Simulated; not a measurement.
# H_S in MgSc2S4 (Fd-3m), charge +2, part 2 of 2

Aim: the structure, spin and electronic states of H_S in MgSc2S4 (Fd-3m) with charge +2. The model is a cell of 56 host atoms with 1 S taken out and 1 H put in.

Plane-wave PAW DFT, PBEsol; relaxation and single points of a defect supercell at fixed charge in a uniform background.

So far: The starting structure; Relaxing the atoms, PBEsol.

## 2. Relaxing the atoms, PBEsol (continued)

Level of this step: plane-wave PAW DFT, PBEsol; relaxation of all atoms of a defect supercell at fixed charge in a uniform background.

Step by step:

| step | energy less that of the first step (eV) | largest force component (eV/Å) |
| --- | --- | --- |
| 1 | 0.0000 | 0.5938 |
| 2 | -0.5280 | 0.2850 |
| 3 | -0.5945 | 0.0980 |
| 4 | -0.6043 | 0.0550 |
| 5 | -0.6091 | 0.0622 |
| 6 | -0.6083 | 0.1185 |
| 7 | -0.6183 | 0.0404 |
| 8 | -0.6208 | 0.0500 |
| 9 | -0.6227 | 0.0109 |
| 10 | -0.6227 | 0.0109 |
| 11 | -0.6230 | 0.0084 |
| 12 | -0.6233 | 0.0223 |
| 13 | -0.6239 | 0.0192 |

Relaxation step 6 was tried and not accepted.

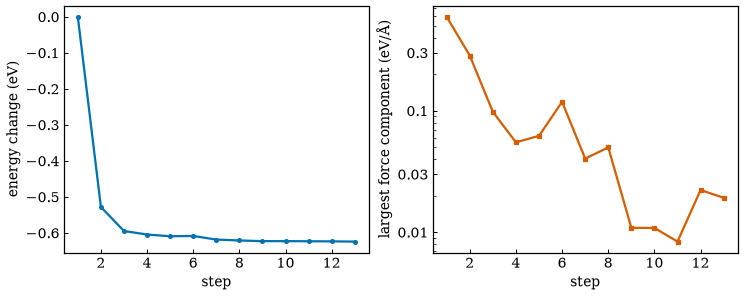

Energy and largest force along the relaxation.

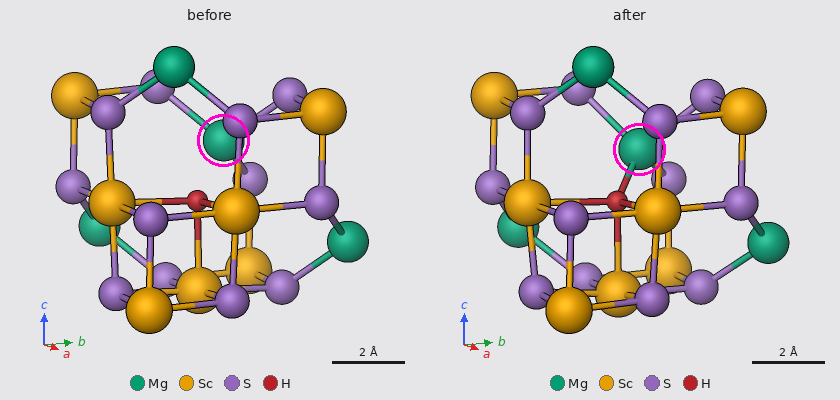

Before and after: the atoms that start within 5 Å of the centre. Mg6, which moves most, is ringed if it is among them.

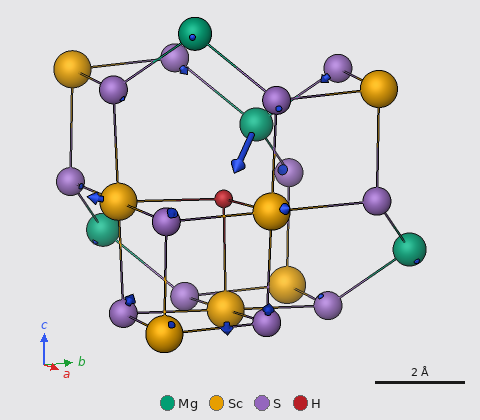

Displacements in the relaxation from the typed sites near the centre, exaggerated, the mean shift taken out; the longest in the cell stands for 0.35 Å.

The atoms that moved most (Å, from the sites as typed, ahead of the random displacement, the mean shift of all atoms taken out):

| atom | dx | dy | dz | length |
| --- | --- | --- | --- | --- |
| Mg6 | 0.198 | -0.203 | -0.201 | 0.348 |
| Sc13 | -0.020 | -0.103 | 0.020 | 0.107 |
| Sc18 | -0.028 | 0.018 | -0.084 | 0.090 |
| S40 | -0.058 | 0.034 | 0.055 | 0.087 |
| S41 | -0.034 | 0.050 | 0.057 | 0.083 |
| S55 | -0.053 | 0.054 | 0.031 | 0.082 |
| Sc12 | 0.076 | 0.025 | 0.020 | 0.082 |
| S54 | 0.046 | -0.049 | 0.022 | 0.071 |

The largest force component ends at 0.0192 eV/Å, within the tolerance of 0.02 eV/Å. The energy fell by 0.62 eV, counted from the randomly displaced start.

Neighbours of H26 at the end:

| atom | distance (Å) |
| --- | --- |
| Mg6 | 2.096 |
| Sc12 | 2.632 |
| Sc18 | 2.637 |
| Sc13 | 2.678 |
| S40 | 3.406 |
| S41 | 3.423 |
| S55 | 3.425 |
| S30 | 3.704 |
| S48 | 3.721 |
| S52 | 3.722 |
| S50 | 3.726 |
| S29 | 3.736 |
| S45 | 3.737 |

## 3. Levels and charges at this geometry

The relaxed structure is kept and the sampling changed to a 2×2×2 shifted mesh. This run also reports how far each state near the gap is spread, and the spin density at the nuclei.

The sampling is now a 2×2×2 shifted mesh.

File qp2_M1.point/input.yaml:

```yaml
crystal:
  checkpoint: "../qp2_M1.relax.run"
  host: checkpoint
total_charge: 2
basis:
  ecutwfc: 420
  xc_grid: 2
hamiltonian:
  xc: pbesol
kpoints:
  mp_grid: { grid: [2, 2, 2], shift: [0.5, 0.5, 0.5] }
magnetization:
  spin_polarized: true
  initial_magnetization: 1
  spin_locking: { lock_magnetization: hard }
scf:
  occupations: { method: fermi_dirac, width: 0.01 }
  max_iter: 60
output:
  forces: true
  eigenvalues: true
  charged_corrections:
    epsilon: 6.61
    static_epsilon: 15.67
    defect_position: [0.383083, 0.616917, 0.616917]
  eigenstates: { localisation: true }
  populations: true
  efg: {}
checkpoint:
  read: "../qp2_M1.relax.run"
  write: "../qp2_M1.point.run"
  compress: false
  write_wavefunctions: false
  write_every: 100000
```

Started as:

```console
> dft run input.yaml --threads 4 --pin off --max-ram 7536MiB --backend cpu --events-out ev --progress --plain --runs-dir out
```

Numbers of over 12 decimals in the logs are rounded to 6 here.

The program printed:

```text
[...]
crystal.checkpoint: the structure is that of <dir>, a `relax` run, at its step 13: its result, under pbesol at a charge of 2 e; 56 atoms read, 0 with a starting moment; crystal.structure_sha256 for this input is
[...]
Crystal: 56 atoms, lattice volume = 1184.527 Å³
Basis set: ecut = 420 eV, 23031 PW (Γ), exchange–correlation on 144×144×144 points (8 copies of the dense FFT grid, shifted against one another)
Bands: 277, of which v1, the nominal top of the filled ones, is band 221 counted from 1 (220 counted from 0)
Symmetry: 1 space group operations
[...]
k-points: 4 of 8 (time reversal used)
[...]
Stability of the state it starts from, as read at its close in the collinear treatment: not read negative (Ritz values of 1 − χ₀K, real part plus size of imaginary part, from 0.90 to 1.1, by its mixing steps under no symmetry); [...]
Starting moments: Σ|m| = 1 μB on 56 of 56 sites; this step starts from the density that it was given
[...]
iter 1 solved again at ethr=6.37e-6 eV; its pass at ethr=3.10e-3 eV (dr2=2.81e-2 eV) is discarded
SCF iter   1: F=—  HF=-76637.704733 eV  |F-HF|=—  |Δ(HF+E_count)|=         —  Δρ=1.13e-3 (↑3.00e-4 ↓1.13e-3)  dr2=2.81e-2  dr2_m=3.97e-3  M=1.000 μB ∫|m|=1.061 μB  β_m=0.30  ethr=6.37e-6  ⟨swp⟩=6.0  Hψ=13657  notcnv=0
[...]
spin=Collinear: Kerker preconditioning applied to the charge; magnetization (m = ρ↑ − ρ↓) channel mixes plain (no charge-response kernel on spin).
SCF iter   2: F=—  HF=-76637.703814 eV  |F-HF|=—  |Δ(HF+E_count)|=   9.19e-4  Δρ=8.22e-4 (↑2.38e-4 ↓8.22e-4)  dr2=1.67e-2  dr2_m=2.16e-3  M=1.000 μB ∫|m|=1.059 μB  β_m=0.65  ethr=6.36e-6  ⟨swp⟩=1.2  Hψ=2219  notcnv=0
[...]
SCF iter  10: F=-76637.702872 eV  HF=-76637.702872 eV  |F-HF|=1.01e-8  |Δ(HF+E_count)|=   2.04e-9  Δρ=3.41e-7 (↑3.01e-7 ↓3.41e-7)  dr2=1.98e-8  dr2_m=1.58e-10  M=1.000 μB ∫|m|=1.057 μB  ethr=2.27e-11  ⟨swp⟩=3.0  Hψ=4762  notcnv=0
SCF 1 converged in 10 iterations: F = -76637.702872 eV  dr2 = 1.98e-8
[...]
SCF converged after 10 iterations
[...]
Magnetization: 1.0000 μB (221.0000 up, 220.0000 down)
Absolute magnetization: 1.0595 μB (∫|ρ↑−ρ↓|, with the PAW one-centre terms)
[...]
Per-site moments (μB) at R_I (Å): [(0.000174424, 1.005881), (0.000667753, 1.000520), (0.000676114, 1.000876), [... 53 left out ...]
Free energy (F): -76637.702872 eV
[...]
Internal energy: -76637.690613 eV  (E = F + TS)
E sigma→0 (E₀):  -76637.696742 eV
Entropy (-TS):   -0.012259 eV (-0.219 meV/atom)
Fermi energy:    5.602286 (↑ 6.585177, ↓ 5.602286) eV
[...]
--- Forces (eV/Å), atoms counted from 1 ---
  atom   1  Mg    -0.02311957    -0.01172122    -0.01374089
  atom   2  Mg    -0.01487233     0.01205031    -0.00197188
  [... 3 atoms left out ...]
  atom   6  Mg     0.00394541     0.02047746     0.00220403
  [... 5 atoms left out ...]
  atom  12  Sc     0.02831060     0.01078802    -0.00211321
  atom  13  Sc     0.02296671     0.00929174     0.00600011
  [... 4 atoms left out ...]
  atom  18  Sc     0.03690584     0.01261518     0.01996622
  [... 7 atoms left out ...]
  atom  26  H      0.01227614    -0.01444770    -0.00762957
  [... 2 atoms left out ...]
  atom  29  S     -0.02177147    -0.01664874     0.00979920
  atom  30  S     -0.00057633    -0.00371975    -0.02956951
  [... 9 atoms left out ...]
  atom  40  S     -0.01388495     0.00108018    -0.01078208
  atom  41  S      0.00034737     0.00702607    -0.01594320
  [... 13 atoms left out ...]
  atom  55  S     -0.02123154     0.01790663    -0.01753220
  [... 1 atom left out ...]
  max |Σ_I F_I| component: 2.21e-5 eV/Å
--- PAW observables at the nuclei: V_zz in 10²¹ V/m², potentials from the cell's mean, atoms counted from 1 ---
  [... 10 lines on atoms farther from the defect left out ...]
  atom   6  Mg V_zz =    -0.239073   η = 0.1366   by run symmetry: allowed
            electrostatic potential = -1099.812264 V   contact ρ = 7762.888565 e/Å³   contact ρ_s (e/Å³): all electrons +0.008688, valence +0.008675
  [... 10 lines on atoms farther from the defect left out ...]
  atom  12  Sc V_zz =    +4.361682   η = 0.0967   by run symmetry: allowed
[...]
atom  13  Sc V_zz =    +4.376991   η = 0.1024   by run symmetry: allowed
[...]
atom  18  Sc V_zz =    +4.309932   η = 0.0900   by run symmetry: allowed
[...]
atom  26  H  V_zz =    +0.221798   η = 0.0569   by run symmetry: allowed
[...]
atom  29  S  V_zz =    +1.508456   η = 0.6993   by run symmetry: allowed
[...]
atom  30  S  V_zz =    +1.458062   η = 0.8874   by run symmetry: allowed
[...]
atom  40  S  V_zz =    +2.031968   η = 0.2784   by run symmetry: allowed
[...]
atom  41  S  V_zz =    +1.978511   η = 0.3333   by run symmetry: allowed
[...]
atom  55  S  V_zz =    +1.938699   η = 0.3910   by run symmetry: allowed
[...]
--- Charged-cell corrections in eV (Makov–Payne, q = +2.000 e, ε = 6.610 of the electrons, 15.670 with the ions) ---
[...]
E_corr1          = +1.168343  (monopole, q²α_M/2εL)
  F Makov-Payne    = n/a  (the rows are of the electrons' constant alone; dft place-levels tells what screens the charge)
[...]
--- Band table (eV; the first three rows and the last of 8) ---
[...]
[... further k-points left out ...]
--- Löwdin populations: 56 sites ---
  site symbol       q [e]    m [muB]
     0     Mg      8.5474    -0.0010
     1     Mg      8.5513    -0.0006
  [... 3 atoms left out ...]
     5     Mg      8.5699     0.0004
  [... 5 atoms left out ...]
    11     Sc     10.1475     0.0008
    12     Sc     10.1501     0.0011
  [... 4 atoms left out ...]
    17     Sc     10.1496     0.0009
  [... 7 atoms left out ...]
    25      H      1.4721     0.0005
  [... 2 atoms left out ...]
    28      S      6.6772     0.0263
    29      S      6.6756     0.0285
  [... 9 atoms left out ...]
    39      S      6.6713     0.0202
    40      S      6.6722     0.0201
  [... 13 atoms left out ...]
    54      S      6.6728     0.0217
  [... 1 atom left out ...]
  spilling = 0.004774 (of n_electrons = 441.000000)
```

Run time: 3.3 min. Hardware: 4 threads of Arm Neoverse V2, shared host; peak memory 6.1 GiB; 12 min of CPU time.

Under PBEsol at a 2×2×2 shifted mesh the largest force component on this structure is 0.05 eV/Å.

From eigenstates.tsv, first k-point; energies on the run's zero. The participation number counts the atoms that a state is spread over, of 56; bands count from 0.

| spin | band | energy (eV) | occupation | participation | largest share on | share |
| --- | --- | --- | --- | --- | --- | --- |
| down | 214 | 5.084 | 1.00 | 27.0 | S38 | 0.07 |
| down | 215 | 5.097 | 1.00 | 31.1 | S54 | 0.09 |
| down | 216 | 5.256 | 1.00 | 34.4 | S35 | 0.05 |
| down | 217 | 5.321 | 1.00 | 26.0 | S31 | 0.09 |
| down | 218 | 5.369 | 1.00 | 29.7 | S29 | 0.07 |
| down | 219 | 5.602 | 0.50 | 32.7 | S32 | 0.06 |
| down | 220 | 5.614 | 0.24 | 31.6 | S32 | 0.07 |
| down | 221 | 7.641 | 0.00 | 36.2 | Sc12 | 0.05 |
| down | 222 | 7.714 | 0.00 | 27.3 | Sc18 | 0.07 |
| down | 223 | 7.740 | 0.00 | 28.6 | Sc20 | 0.06 |
| down | 224 | 7.892 | 0.00 | 27.8 | Sc16 | 0.07 |
| up | 215 | 5.073 | 1.00 | 30.9 | S54 | 0.09 |
| up | 216 | 5.229 | 1.00 | 34.2 | S42 | 0.05 |
| up | 217 | 5.291 | 1.00 | 26.2 | S31 | 0.09 |
| up | 218 | 5.339 | 1.00 | 29.9 | S29 | 0.07 |
| up | 219 | 5.570 | 1.00 | 33.4 | S32 | 0.06 |
| up | 220 | 5.579 | 1.00 | 32.2 | S32 | 0.06 |
| up | 221 | 7.638 | 0.00 | 36.3 | Sc12 | 0.05 |
| up | 222 | 7.710 | 0.00 | 27.3 | Sc18 | 0.07 |
| up | 223 | 7.736 | 0.00 | 28.6 | Sc20 | 0.06 |
| up | 224 | 7.888 | 0.00 | 27.9 | Sc16 | 0.07 |
| up | 225 | 7.923 | 0.00 | 30.9 | Sc23 | 0.05 |

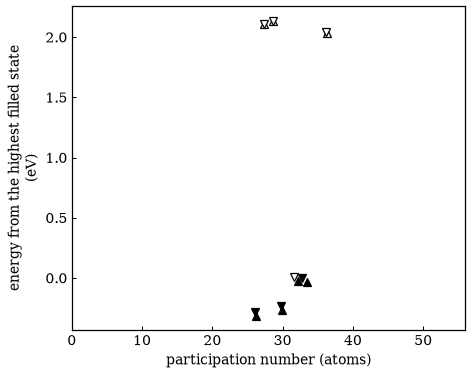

States next to the filling edge at the first k-point: energy against spread. Filled marks are occupied, open marks empty; triangles up and down are the spins.

Valence electrons by atom (Löwdin), nearest atoms first, with the excess over far atoms of the same element, which can also hold differences between inequivalent host sites (the log counts sites from 0):

| atom | distance from the centre (Å) | electrons | excess |
| --- | --- | --- | --- |
| H26 | 0.02 | 1.472 | - |
| Mg6 | 2.10 | 8.570 | 0.021 |
| Sc12 | 2.64 | 10.148 | -0.001 |
| Sc18 | 2.65 | 10.150 | 0.001 |
| Sc13 | 2.66 | 10.150 | 0.002 |
| S40 | 3.42 | 6.671 | 0.007 |
| S55 | 3.42 | 6.673 | 0.008 |
| S41 | 3.42 | 6.672 | 0.008 |

The atoms' spheres hold 0.71 of the 1 μB, none over 0.04 μB.

Contact couplings A = (2/3) μ0 ge μB gN μN ρs / (2S h), for each element's most abundant magnetic isotope:

| atom | isotope | distance from the centre (Å) | contact spin density (e/Å³) | A (MHz) |
| --- | --- | --- | --- | --- |
| Sc19 | 45Sc | 7.77 | -0.0187 | -3.0 |
| Sc15 | 45Sc | 7.79 | -0.0182 | -2.9 |
| Sc11 | 45Sc | 7.78 | -0.0182 | -2.9 |
| Sc24 | 45Sc | 4.63 | -0.0173 | -2.8 |
| Sc16 | 45Sc | 5.90 | -0.0172 | -2.8 |
| Sc22 | 45Sc | 4.64 | -0.0172 | -2.8 |
| Sc14 | 45Sc | 5.90 | -0.0160 | -2.6 |
| Sc20 | 45Sc | 5.91 | -0.0160 | -2.6 |
| Sc21 | 45Sc | 4.62 | -0.0156 | -2.5 |
| Sc9 | 45Sc | 5.90 | -0.0155 | -2.5 |

From the caveats of place-levels on the PBEsol run of this state at a 2×2×2 shifted mesh, each cut to its opening words:

- charge +2 (1 μB): it parts from the run at its places by a charge that spreads by about 4.3 Å along one vector (1.8 Å or more is wide), by its potential at epsilon 6.61, taken [...]
- charge +2 (1 μB): a band-filling correction moves a carrier to the host's band edge, which changes its energy by -0.342 eV

## 4. Summary of results

```json
{
  "charge": "+2",
  "total moment": "1.00 μB, locked in the input",
  "energy gained in the first finished relaxation of this state as set up": "0.62 eV, from the randomly displaced start",
  "largest displacement from the ideal sites": "0.35 Å",
  "neighbours of H26": "Mg 2.10, Sc 2.63, Sc 2.64, Sc 2.68, S 3.41, S 3.42, S 3.43 Å",
  "move of H26 off its site": "0.02 Å",
  "states at the filling edge": "filled in part"
}
```

What this shows: At charge +2 the cell relaxes by 0.62 eV from its start (a figure that depends in part on that start) in its first finished relaxation; after the last one (PBEsol) atoms stand up to 0.35 Å from the ideal sites. place-levels (PBEsol) holds charge +2 at 1 μB, and puts (+2/+1) at 0.00 eV (with band filling) above the valence top, with a gap of 1.46 eV. The energy fell by 0.624 eV from the randomly displaced start; against the sites as typed, Mg6 ends farthest off, by 0.35 Å, once the mean shift is taken out. Against a neutral run at the same places, place-levels reads the difference in charge as wide (4.31 Å where it is widest against the cell, wide from 1.83 Å); the carrier so read can be that of either run. Under PBEsol at a 2×2×2 shifted mesh, some levels at the filling edge are filled in part, under a smearing of 0.01 eV. Under PBEsol at a 2×2×2 shifted mesh, the place-levels run that reads this state adds a band-filling term of -0.34 eV, which it does where it finds carriers beyond a band edge of the host. Under PBEsol the spin or a carrier reads as spread out; as far as it is, those hyperfine couplings shrink as the cell grows and aren't those of a centre alone. Limits: PBEsol makes the gap too small and tends to spread out bound carriers.

[Logs are printed without paths, hosts, clocks, repeated set-up lines and the standing remarks that a program may print on its own settings, such as how far it seeks lower states.]

[Hosts, paths, dates, database ids (printed as entryN), source tags and the programs' standing remarks are cut or masked in the printed files.]

[A defect's name tells the site on which it was built; relaxed atoms can leave that site.]

[For some hosts the program warned that the k-mesh of the response run may be too coarse for force constants and the static dielectric constant; such warnings are not shown here.]
